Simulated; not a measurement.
# Heat capacity of Pd from its phonons

Palladium (Pd, space group Fm3̄m, No. 225), a = 3.980 Å. The phonons behind the curve were computed with RPBE from force constants that density-functional perturbation theory gave on 4 × 4 × 4 wavevectors (a plane-wave cutoff of 420 eV and 24 × 24 × 24 k-points), at the computed lattice constants.

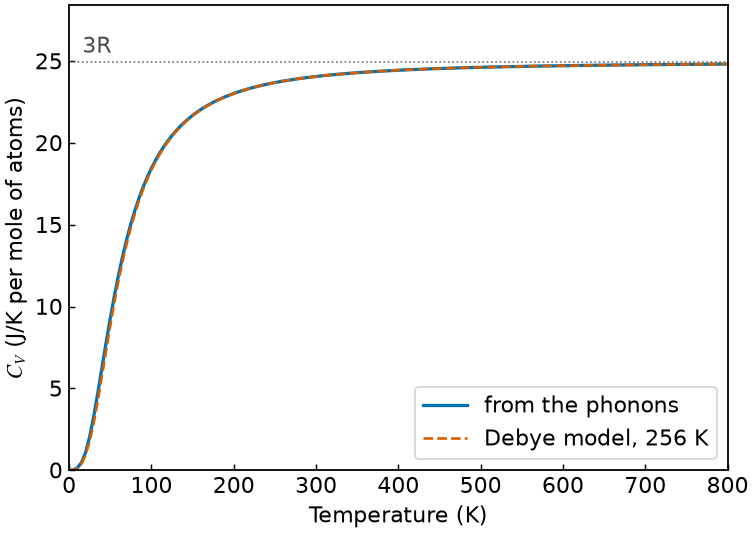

At 300 K the heat capacity is 24.1 J/K per mole of atoms, 96 % of the classical 3R = 24.9. It passes half of the classical value at 62 K. The highest phonon frequency is 205 cm⁻¹, which corresponds to 296 K: far below that temperature the stiffest modes are hardly excited. The dashed line is a Debye model with 256 K, taken from the second moment of the spectrum. It departs most near 40 K, where it is 0.5 J/K lower than the sum over the computed modes. All of this is harmonic, at constant volume.

The run (DFPT phonons, RPBE, Pd, 1 atom, k-mesh 24×24×24, cutoff 420 eV, q-mesh 4×4×4) took 5.1 min on 4 threads of Arm Neoverse V2, shared host.
